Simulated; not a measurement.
# Vibrational modes of ZrS₂

ZrS₂, trigonal, space group P3̄m1 (No. 164), a = 3.596 Å and c = 5.652 Å. The arrows show how the atoms move in three of the vibrations at the zone centre; half a period later all arrows turn round. Modes computed with LDA by density-functional perturbation theory on 3 × 3 × 2 wavevectors (a plane-wave cutoff of 952 eV and 9 × 9 × 6 k-points).

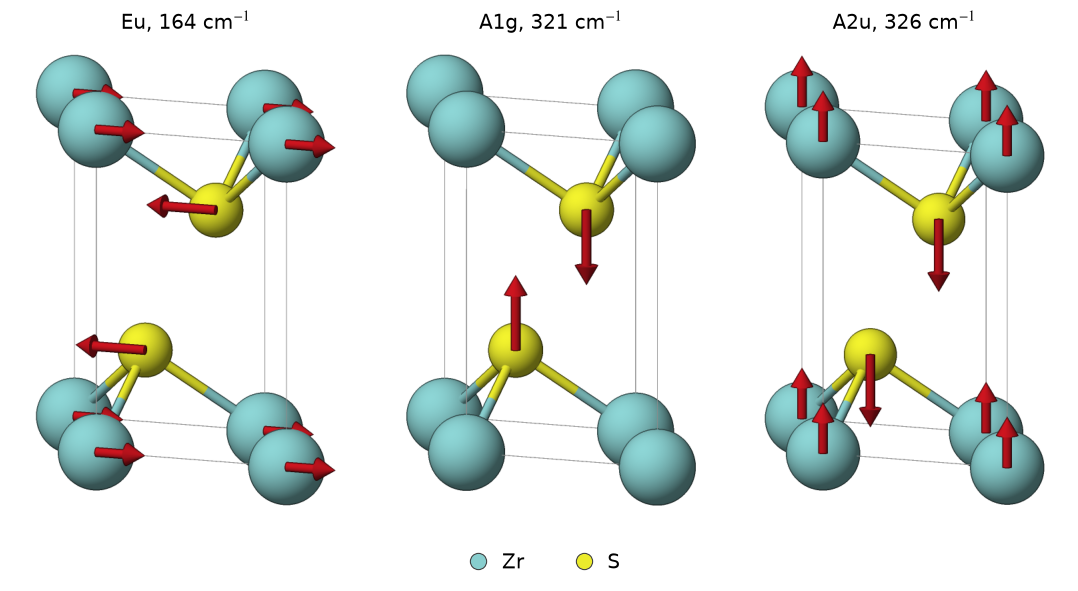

The Eu mode at 164 cm⁻¹ is twofold, so the motion can also point elsewhere; in it S has 59 % of the kinetic energy. The A1g mode at 321 cm⁻¹: only S atoms move. It absorbs no infrared light. The A2u mode at 326 cm⁻¹: S has 59 % of the kinetic energy. It absorbs infrared light. The electric field that a polar vibration sets up near the zone centre splits off a longitudinal mode at a higher frequency, which isn't drawn here.

The run (DFPT phonons, LDA, ZrS2, 3 atoms, k-mesh 9×9×6, cutoff 952.4 eV, q-mesh 3×3×2) took 5.7 min on 4 threads of Arm Neoverse V2, shared host.
